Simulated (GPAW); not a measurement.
# Cl K-edge XANES of InCl (Cmcm)

What does one-electron theory with a core hole give for the Cl K edge of InCl (Cmcm)?

Calculated with GPAW 26.7.0; X-ray absorption from dipole matrix elements to empty bands, plane-wave PAW LDA.

## 1. Starting point

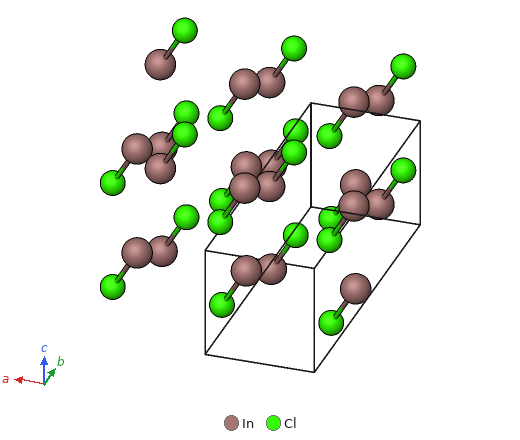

Start, viewed from a free direction; indium brown, chlorine green. 2×1×2 cells are drawn. This picture shows the conventional cell, with its axes. Some periodic images of atoms are drawn too.

## 2. Ground state of the crystal

The ground state comes first: it tells whether the system has a gap, which decides how the excited electron is treated.

scf.py reads:

```python
import numpy as np
from ase import Atoms
from ase.parallel import parprint, paropen
from gpaw import GPAW, PW, FermiDirac, Mixer, MixerDif, setup_paths
from gpaw.test import gen
setup_paths.insert(0, '.')
gen('Cl', name='nch1s', xcname='LDA', corehole=(1, 0, 0), write_xml=True)
from gpaw.mpi import world
world.barrier()

atoms = Atoms('In2Cl2',
    cell=[[2.16343599, -6.10763665, 0],
     [2.16343599, 6.10763665, 0],
     [0, 0, 4.43369647]],
    scaled_positions=[[0.60969874, 0.39030126, 0.25],
     [0.39030126, 0.60969874, 0.75],
     [0.1595731, 0.8404269, 0.75],
     [0.8404269, 0.1595731, 0.25]],
    pbc=True)
atoms.calc = calc = GPAW(legacy_gpaw=True, mode=PW(430), xc='LDA', setups={2: 'nch1s'},
    kpts={'size': (6, 6, 6), 'gamma': True}, occupations=FermiDirac(0.05),
    charge=0, mixer=Mixer(0.1, 5, 50), maxiter=150,
    convergence={'density': 0.0001}, txt='scf.txt')
energy = atoms.get_potential_energy() + calc.get_reference_energy()
ef = calc.get_fermi_level()
out = dict(energy=energy, fermi=ef, forces=atoms.get_forces().tolist())
parprint(f'all-electron energy {energy:.4f} eV, Fermi level {ef:.4f} eV')
ev = np.array([[calc.get_eigenvalues(k, s) for k in range(len(calc.get_ibz_k_points()))] for s in range(calc.get_number_of_spins())])
out['homo'], out['lumo'], out['counts'] = ev[ev < ef].max(), ev[ev > ef].min(), sorted(set((ev < ef).sum((0, 2)).tolist()))
out['filled'] = (ev[:, 0] < ef).sum(1).tolist()
import json
with paropen('out.json', 'w') as f:
    json.dump(out, f)
```

Launch:

```
$ OMP_NUM_THREADS=1 mpirun -n 4 gpaw python scf.py
```

Numbers of over 12 decimals in the logs are rounded to 6 here.

Log:

```text
Input parameters:
  convergence: {density: 0.0001}
  kpts: {gamma: True,
         size: (6, 6, 6)}
  maxiter: 150
  mixer: {backend: pulay,
          beta: 0.1,
          method: separate,
          nmaxold: 5,
          weight: 50}
  mode: {ecut: 430.0,
         name: pw}
  occupations: {fixmagmom: False,
                name: fermi-dirac,
                width: 0.05}
  setups: {2: nch1s}

Initialize ...

[... PAW data sets ...]

Reference energy: -344706.840114  # eV

Spin-paired calculation

[... convergence settings ...]
Symmetries present (total): 2
  [... symmetry matrices ...]

216 k-points: 6 x 6 x 6 Monkhorst-Pack grid + [1/12,1/12,1/12]
68 k-points in the irreducible part of the Brillouin zone
       k-points in crystal coordinates                weights
   0:     0.00000000    0.00000000    0.00000000          1/216
   1:     0.00000000    0.00000000    0.16666667          2/216
   2:     0.00000000    0.00000000    0.33333333          2/216
   3:     0.00000000    0.00000000    0.50000000          1/216
   4:     0.16666667   -0.16666667   -0.33333333          2/216
   5:     0.16666667   -0.16666667   -0.16666667          2/216
   6:     0.16666667   -0.16666667    0.00000000          2/216
   7:     0.16666667   -0.16666667    0.16666667          2/216
   8:     0.16666667   -0.16666667    0.33333333          2/216
   9:     0.16666667   -0.16666667    0.50000000          2/216
          ...
  67:     0.50000000    0.50000000    0.50000000          1/216

Wave functions: Plane wave expansion
  Cutoff energy: 430.000 eV
  Number of coefficients (min, max): 2350, 2428
  Pulay-stress correction: 0.000000 eV/Ang^3 (de/decut=0.000000)
  Using FFTW library
  Wavefunction extrapolation:
    Improved wavefunction reuse through dual PAW basis

Occupation numbers: Fermi-Dirac:
  width: 0.0500  # eV

Eigensolver
   Davidson(niter=2)

Densities:
  Coarse grid: 32*32*24 grid
  Fine grid: 64*64*48 grid
  Total Charge: 0.000000

Density mixing:
  Method: separate
  Backend: pulay
  Linear mixing parameter: 0.1
  old densities: 5
  Width of damping distribution: 1.1
  Damping of long wavelength oscillations: 50

[... Hamiltonian set-up ...]
Number of atoms: 4
Number of atomic orbitals: 26
Number of bands in calculation: 26
Number of valence electrons: 40
Bands to converge: occupied

... initialized

Initializing position-dependent things.

Density initialized from atomic densities
Creating initial wave functions:
  26 bands from LCAO basis set

             Cl

           In

         In

       Cl

Atomic positions and initial magnetic moments

Positions:
   0 In     2.163436   -1.340000    1.108424    ( 0.0000,  0.0000,  0.0000)
   1 In     2.163436    1.340000    3.325272    ( 0.0000,  0.0000,  0.0000)
   2 Cl     2.163436    4.158408    3.325272    ( 0.0000,  0.0000,  0.0000)
   3 Cl     2.163436   -4.158408    1.108424    ( 0.0000,  0.0000,  0.0000)

Unit cell:
           periodic     x           y           z      points  spacing
  1. axis:    yes    2.163436   -6.107637    0.000000    32     0.1275
  2. axis:    yes    2.163436    6.107637    0.000000    32     0.1275
  3. axis:    yes    0.000000    0.000000    4.433696    24     0.1847

  Lengths:   6.479482   6.479482   4.433696
  Angles:   90.000000  90.000000 140.989857

Effective grid spacing dv^(1/3) = 0.1683

iter:   1   -14.527260
iter:   2   -14.374244   -1.88  -1.38
iter:   3   -14.153541   -1.98  -1.47
iter:   4   -14.132620   -2.90  -1.74
iter:   5   -14.127841   -3.40  -2.00
iter:   6   -14.126778c  -3.90  -2.38
iter:   7   -14.126424c  -4.72  -2.82
iter:   8   -14.126574c  -4.42  -3.01
iter:   9   -14.126381c  -5.05  -3.16
iter:  10   -14.126380c  -6.06  -3.61
iter:  11   -14.126381c  -6.82  -3.67
iter:  12   -14.126379c  -6.76  -4.06c
iter:  13   -14.126379c  -6.71  -4.44c
iter:  14   -14.126379c  -7.78c -4.46c

Converged after 14 iterations.

Dipole moment: (-0.000000, -0.000000, -0.000000) |e|*Ang

Energy contributions relative to reference atoms: (reference = -344706.840114)

Kinetic:        +27.699211
Potential:      -28.948023
External:        +0.000000
XC:             -13.342829
Entropy (-ST):   -0.000001
Local:           +0.465263
SIC:             +0.000000
--------------------------
Free energy:    -14.126379
Extrapolated:   -14.126379

Showing only first 2 kpts
 Kpt  Band  Eigenvalues  Occupancy
  0    18      0.38578    2.00000
  0    19      2.16538    2.00000
  0    20      6.57034    0.00000
  0    21      7.28525    0.00000

  1    18      0.77539    2.00000
  1    19      2.21609    2.00000
  1    20      6.23024    0.00000
  1    21      6.79077    0.00000

Fermi level: 3.67942

Gap: 1.087 eV
Transition (v -> c):
  (s=0, k=40, n=19, [0.33, 0.17, 0.00]) -> (s=0, k=66, n=20, [0.50, 0.50, 0.33])
Direct/indirect transitions are different
Direct gap: 1.398 eV
Transition at: (s=0, k=40, n=19, [0.33, 0.17, 0.00])

Forces in eV/Ang:
  0 In    0.00000   -0.14955    0.00000
  1 In    0.00000    0.14955   -0.00000
  2 Cl    0.00000    0.00657   -0.00000
  3 Cl    0.00000   -0.00657   -0.00000
Scalar-relativistic atomic LDA calculation for Cl (Chlorine, Z=17)
Core hole in 1s state (1s occupation: 2.0)
450 radial gridpoints.
|------------------------------------------------|
|------------------------------------------------|
[... the atom generator's iteration count ...]

Energy contributions:
-------------------------
Kinetic:     +461.711596
XC:           -26.712365
Potential:   -895.068763
-------------------------
Total:       -460.069532

state      eigenvalue         ekin         rmax
-----------------------------------------------
1s^2.0 :  -100.742161   137.761138        0.060
2s^2.0 :    -9.249220    21.499282        0.363
2p^6.0 :    -7.042117    20.643037        0.301
3s^2.0 :    -0.760282     3.449200        1.278
3p^5.0 :    -0.319739     2.486826        1.424
-----------------------------------------------
(units: Bohr and Hartree)

Generating PAW setup
Kinetic energy of the core from tauc = 443.785911
Cutoffs:
rc(s)=1.500
rc(p)=1.500
rc(d)=1.500
rc(vbar)=1.350
rc(comp)=1.500
rc(nct)=1.500

Kinetic energy of the core states: 442.379064
Charge: 0.0
Core electrons: 10.0
Valence electrons: 7.0
Pseudo-core charge: 0.174518
Shape function alpha=4.444
Pseudo-electron charge 7.502891
state    eigenvalue         norm
--------------------------------
3s(2) :    -0.760282     1.143215
*s    :     0.239718
3p(5) :    -0.319739     1.008389
*p    :     0.680261
*d    :     0.000000
--------------------------------

Diagonalizing with gridspacing h=0.050

state   all-electron     PAW
-------------------------------
3s:      -0.760282    -0.760987
3p:      -0.319739    -0.320416
*d:                    0.046341
*f:                    0.076040
-------------------------------
all-electron energy -344720.9665 eV, Fermi level 3.6794 eV
```

Elapsed: 35 s, on 4 MPI ranks of Arm Neoverse N1, shared host; peak memory 0.22 GiB; 2.3 min of CPU time.

The mesh shows a gap of 1.09 eV, so the hole is first treated in a charged cell, without the excited electron.

## 3. Spectrum without a core hole, Cl atom 3

Without a hole the spectrum is the empty density of states of the right symmetry on the absorber, weighted by matrix elements. It needs only the small cell and serves as the baseline. The data set with a hole of occupation 0 only carries the core orbital.

The absorber has 1 In at 2.82 Å and 4 In at 3.16 Å (distorted square pyramidal, site symmetry m2m).

xas.py reads:

```python
import numpy as np
from ase import Atoms
from ase.parallel import parprint, paropen
from gpaw import GPAW, PW, FermiDirac, Mixer, MixerDif, setup_paths
from gpaw.test import gen
setup_paths.insert(0, '.')
gen('Cl', name='nch1s', xcname='LDA', corehole=(1, 0, 0), write_xml=True)
from gpaw.mpi import world
world.barrier()

atoms = Atoms('In2Cl2',
    cell=[[2.16343599, -6.10763665, 0],
     [2.16343599, 6.10763665, 0],
     [0, 0, 4.43369647]],
    scaled_positions=[[0.60969874, 0.39030126, 0.25],
     [0.39030126, 0.60969874, 0.75],
     [0.1595731, 0.8404269, 0.75],
     [0.8404269, 0.1595731, 0.25]],
    pbc=True)
atoms.calc = calc = GPAW(legacy_gpaw=True, mode=PW(430), xc='LDA', setups={2: 'nch1s'},
    kpts={'size': (6, 6, 6), 'gamma': True}, occupations=FermiDirac(0.02),
    charge=0, mixer=Mixer(0.1, 5, 50), maxiter=150,
    convergence={'density': 0.0001}, txt='scf.txt')
energy = atoms.get_potential_energy() + calc.get_reference_energy()
ef = calc.get_fermi_level()
out = dict(energy=energy, fermi=ef, forces=atoms.get_forces().tolist())
parprint(f'all-electron energy {energy:.4f} eV, Fermi level {ef:.4f} eV')
ev = np.array([[calc.get_eigenvalues(k, s) for k in range(len(calc.get_ibz_k_points()))] for s in range(calc.get_number_of_spins())])
out['homo'], out['lumo'], out['counts'] = ev[ev < ef].max(), ev[ev > ef].min(), sorted(set((ev < ef).sum((0, 2)).tolist()))
out['filled'] = (ev[:, 0] < ef).sum(1).tolist()

from ase.units import Ha
from gpaw.xas import dipole_matrix_elements
nb = int(calc.get_number_of_electrons() / 2) + 73
top, nb = nb, nb + 8 + nb // 12
nscf = calc.fixed_density(kpts={'size': (4, 4, 4), 'gamma': True}, nbands=nb,
    convergence={'bands': top, 'eigenstates': 1e-5}, maxiter=60, txt='nscf.txt')
cell = atoms.cell.array
ops = [cell.T @ U.T @ np.linalg.inv(cell.T) for U in nscf.wfs.kd.symmetry.op_scc]
filled = [20]  # bands filled in the ground state, by spin
E = np.arange(-25, 34, 0.1)
fwhm = np.interp(E, [4, 25], [0.9, 3.5])
Y, X, zero, highest = 0, 0, 1e9, 1e9
for spin in range(nscf.get_number_of_spins()):
    wfs = nscf.wfs
    A = dipole_matrix_elements(wfs.setups[2])
    eps = np.zeros((wfs.kd.nibzkpts, nb))
    d = np.zeros((3, A.shape[1], wfs.kd.nibzkpts, nb), complex)
    for kpt in wfs.kpt_u:
        if kpt.s == spin and 2 in kpt.P_ani:
            eps[kpt.k] = kpt.eps_n * Ha
            d[:, :, kpt.k] = (kpt.weight * wfs.nspins / 2) ** 0.5 * np.inner(A, kpt.P_ani[2])
    world.sum(eps)
    world.sum(d)
    T = np.einsum('amkn,bmkn->abkn', d, d.conj()).real
    T = sum(np.einsum('ai,ijkn,bj->abkn', R, T, R) for R in ops) / len(ops)
    empty = np.ones_like(eps, bool) & (np.arange(nb) >= filled[spin])
    zero, highest = min(zero, eps[empty].min()), min(highest, eps[:, top - 1].min())
    lines = [(eps, T, empty)] if spin == 0 else lines + [(eps, T, empty)]
for eps, T, empty in lines:
    f = np.einsum('aakn->akn', T).reshape(3, -1)
    x = eps.ravel() - zero
    w = np.interp(x, E, fwhm) / 2.35482
    g = np.exp(-0.5 * ((E[:, None] - x) / w) ** 2) / (w * (2 * np.pi) ** 0.5)
    Y = Y + (f * empty.ravel()) @ g.T
    X = X + (f * ~empty.ravel()) @ g.T
out.update(E=E.round(2).tolist(), xas=Y.tolist(), xes=X.tolist(), zero=zero, valid=highest - zero, nk=len(eps), nb=nb)
for i in range(0, len(E), 10):
    parprint(f'{E[i]:7.2f}', *(f'{v:10.3e}' for v in Y[:, i]))
import json
with paropen('out.json', 'w') as f:
    json.dump(out, f)
```

Launch:

```
$ OMP_NUM_THREADS=1 mpirun -n 4 gpaw python xas.py
```

Log:

```text
Input parameters:
  convergence: {density: 0.0001}
  kpts: {gamma: True,
         size: (6, 6, 6)}
  maxiter: 150
  mixer: {backend: pulay,
          beta: 0.1,
          method: separate,
          nmaxold: 5,
          weight: 50}
  mode: {ecut: 430.0,
         name: pw}
  occupations: {fixmagmom: False,
                name: fermi-dirac,
                width: 0.02}
  setups: {2: nch1s}

Initialize ...

[...]
*p    :     0.680261
*d    :     0.000000
--------------------------------

Diagonalizing with gridspacing h=0.050

state   all-electron     PAW
-------------------------------
3s:      -0.760282    -0.760987
3p:      -0.319739    -0.320416
*d:                    0.046341
*f:                    0.076040
-------------------------------
all-electron energy -344720.9665 eV, Fermi level 3.6762 eV
[...]
32.00  1.719e-06  1.666e-06  1.773e-06
  33.00  1.647e-06  1.667e-06  1.784e-06
[key lines of the parts left out:]
Converged after 14 iterations.
Dipole moment: (-0.000000, -0.000000, -0.000000) |e|*Ang
Free energy:    -14.126379
Fermi level: 3.67618
```

The job ended after 78 s (4 MPI ranks; peak memory 0.3 GiB).

The Cl K spectrum, Cl atom 3, no core hole (energy from the lowest empty level; intensity scaled to a mean of 1 over the first 20 eV; polarised curves are means over the symmetry-equivalent atoms):

| E (eV) | isotropic | ε ∥ x | ε ∥ y | ε ∥ z |
| --- | --- | --- | --- | --- |
| -2.0 | 0.00 | 0.00 | 0.00 | 0.00 |
| -0.5 | 0.03 | 0.03 | 0.03 | 0.02 |
| 1.0 | 1.23 | 1.38 | 1.36 | 0.94 |
| 2.5 | 2.19 | 1.76 | 1.78 | 3.02 |
| 4.0 | 1.11 | 1.58 | 0.75 | 1.01 |
| 5.5 | 0.68 | 0.55 | 0.95 | 0.56 |
| 7.0 | 0.42 | 0.23 | 0.70 | 0.33 |
| 8.5 | 0.67 | 0.42 | 1.09 | 0.51 |
| 10.0 | 0.88 | 0.89 | 0.97 | 0.77 |
| 11.5 | 0.90 | 1.02 | 0.69 | 0.98 |
| 13.0 | 0.91 | 0.95 | 0.75 | 1.03 |
| 14.5 | 1.06 | 1.19 | 0.85 | 1.13 |
| 16.0 | 1.07 | 1.14 | 0.99 | 1.07 |
| 17.5 | 1.13 | 1.12 | 1.01 | 1.27 |
| 19.0 | 1.15 | 1.16 | 1.00 | 1.29 |
| 20.5 | 1.04 | 1.07 | 0.99 | 1.06 |
| 22.0 | 0.89 | 0.90 | 0.92 | 0.85 |
| 23.5 | 0.90 | 0.85 | 1.08 | 0.75 |
| 25.0 | 1.01 | 0.87 | 1.32 | 0.83 |
| 26.5 | 1.05 | 0.91 | 1.28 | 0.96 |
| 28.0 | 0.97 | 0.96 | 1.01 | 0.95 |
| 29.5 | 0.85 | 0.91 | 0.81 | 0.82 |
| 31.0 | 0.80 | 0.84 | 0.77 | 0.80 |

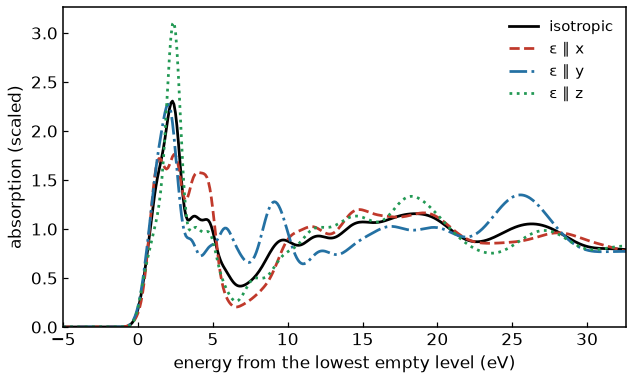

The Cl K edge, Cl atom 3, no core hole: main maxima at 2.3, 9.7 and 18.5 eV.

Main maxima below 24 eV (height): 2.3 eV (2.30), 9.7 eV (0.89) and 18.5 eV (1.16). A K edge sees empty p states on the absorber.

The same matrix elements for filled bands give the Cl K emission of Cl atom 3 (ground-state approximation; energy from the lowest empty level, largest value 1):

| E (eV) | emission |
| --- | --- |
| -24.0 | 0.00 |
| -22.5 | 0.00 |
| -21.0 | 0.00 |
| -19.5 | 0.00 |
| -18.0 | 0.00 |
| -16.5 | 0.00 |
| -15.0 | 0.00 |
| -13.5 | 0.00 |
| -12.0 | 0.00 |
| -10.5 | 0.00 |
| -9.0 | 0.00 |
| -7.5 | 0.04 |
| -6.0 | 0.23 |
| -4.5 | 0.96 |
| -3.0 | 0.29 |
| -1.5 | 0.04 |
| 0.0 | 0.00 |
| 1.5 | 0.00 |
| 3.0 | 0.00 |

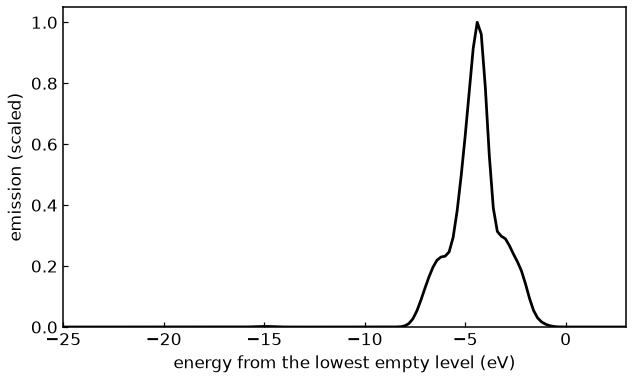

X-ray emission from the filled bands.

Emission maxima: -4.4 eV (1.00).

## 4. Reference energy of the supercell

The photon energy needs a difference of total energies, so the cell and mesh of the coming hole run are first run without a hole.

scf.py, as its differences from that of step 2:

```diff
@@ -10,13 +10,25 @@
 
-atoms = Atoms('In2Cl2',
-    cell=[[2.16343599, -6.10763665, 0],
-     [2.16343599, 6.10763665, 0],
-     [0, 0, 4.43369647]],
-    scaled_positions=[[0.60969874, 0.39030126, 0.25],
-     [0.39030126, 0.60969874, 0.75],
-     [0.1595731, 0.8404269, 0.75],
-     [0.8404269, 0.1595731, 0.25]],
+atoms = Atoms('In8Cl8',
+    cell=[[2.16343599, -6.10763665, 4.43369647],
+     [2.16343599, 6.10763665, 4.43369647],
+     [-8.65374395, 0, 0]],
+    scaled_positions=[[0.23469874, 0.01530126, 0.8125],
+     [0.73469874, 0.51530126, 0.0625],
+     [0.23469874, 0.01530126, 0.3125],
+     [0.73469874, 0.51530126, 0.5625],
+     [0.26530126, 0.48469874, 0.9375],
+     [0.76530126, 0.98469874, 0.1875],
+     [0.26530126, 0.48469874, 0.4375],
+     [0.76530126, 0.98469874, 0.6875],
+     [0.0345731, 0.7154269, 0.9375],
+     [0.5345731, 0.2154269, 0.1875],
+     [0.0345731, 0.7154269, 0.4375],
+     [0.5345731, 0.2154269, 0.6875],
+     [0.4654269, 0.7845731, 0.8125],
+     [0.9654269, 0.2845731, 0.0625],
+     [0.4654269, 0.7845731, 0.3125],
+     [0.9654269, 0.2845731, 0.5625]],
     pbc=True)
-atoms.calc = calc = GPAW(legacy_gpaw=True, mode=PW(430), xc='LDA', setups={2: 'nch1s'},
-    kpts={'size': (6, 6, 6), 'gamma': True}, occupations=FermiDirac(0.05),
+atoms.calc = calc = GPAW(legacy_gpaw=True, mode=PW(430), xc='LDA', setups={8: 'nch1s'},
+    kpts={'size': (2, 2, 2), 'gamma': True}, occupations=FermiDirac(0.02),
     charge=0, mixer=Mixer(0.1, 5, 50), maxiter=150,
```

Launch:

```
$ OMP_NUM_THREADS=1 mpirun -n 4 gpaw python scf.py
```

Log:

```text
Input parameters:
  convergence: {density: 0.0001}
  kpts: {gamma: True,
         size: (2, 2, 2)}
  maxiter: 150
  mixer: {backend: pulay,
          beta: 0.1,
          method: separate,
          nmaxold: 5,
          weight: 50}
  mode: {ecut: 430.0,
         name: pw}
  occupations: {fixmagmom: False,
                name: fermi-dirac,
                width: 0.02}
  setups: {8: nch1s}

Initialize ...

[...]
3s(2) :    -0.760282     1.143215
*s    :     0.239718
3p(5) :    -0.319739     1.008389
*p    :     0.680261
*d    :     0.000000
--------------------------------

Diagonalizing with gridspacing h=0.050

state   all-electron     PAW
-------------------------------
3s:      -0.760282    -0.760987
3p:      -0.319739    -0.320416
*d:                    0.046341
*f:                    0.076040
-------------------------------
all-electron energy -1378883.8621 eV, Fermi level 3.8538 eV
[key lines of the parts left out:]
Converged after 14 iterations.
Dipole moment: (0.000000, -0.000000, -0.000000) |e|*Ang
Free energy:    -56.501624
Fermi level: 3.85380
```

It took 94 s on 4 MPI ranks; peak memory 0.39 GiB.

Reference energy: -1378883.862 eV with the cores included.

[end of part 1 of 3]

[Banner, clock and machine lines of the logs are left out without a mark of their own.]

[Logs are printed without paths, hosts, clocks, repeated set-up lines and the standing remarks that a program may print on its own settings, such as how far it seeks lower states.]

[Hosts, paths, dates, database ids (printed as entryN), source tags and the programs' standing remarks are cut or masked in the printed files.]

[Lists of maxima count a maximum above −3 eV only where it reaches 4 % of the highest in the window and stands out from its surroundings by 2 % of it (1.5 % where it reaches 55 %); shoulders and weaker maxima are passed over, and of the rest the first, up to two pre-edge ones and the few strongest are named.]
